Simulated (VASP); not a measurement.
# BaTiO₃: density of states by element and shell

BaTiO₃ (space group R3m, No. 160), with a = 5.696 Å and c = 7.003 Å. A rev-vdW-DF2 calculation by VASP (8 × 8 × 8 k-points). The curves are smoothed (Gaussian, σ = 0.1 eV). Projections count the spheres around the atoms, so they don't add up to the total; percentages are shares of the projected part. Zero is the top of the valence band.

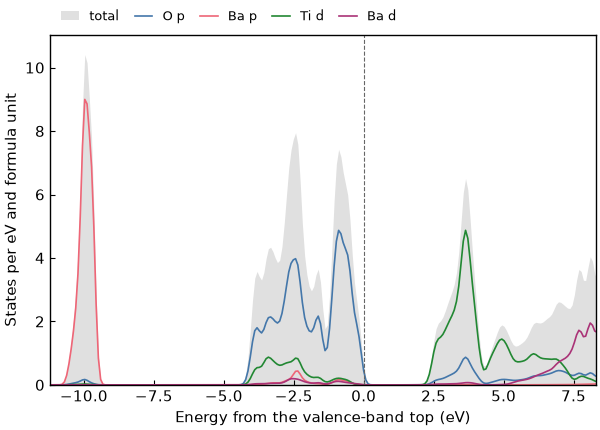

## Exercises

1. What are the highest filled states made of?
2. What are the lowest empty states made of?
3. How wide is the gap?
4. Which shell gives the states between −10.6 and −9.6 eV, and how many electrons per formula unit do they hold?

## Answers

1. Almost purely O p (92 %), counted over the uppermost 1 eV.
2. Mainly Ti d (85 %) with O p (13 %), counted over 1.5 eV from the edge.
3. About 2.3 eV.
4. Almost purely Ba p (95 %); 6 electrons.

rev-vdW-DF2 as a rule gives too small a gap.

Run time: 58 s on 4 MPI ranks of Intel Xeon Platinum 8488C (Sapphire Rapids), shared host (VASP, SCF and DOS, rev-vdW-DF2, BaTiO3, 5 atoms, k-mesh 8×8×8, cutoff 520 eV).
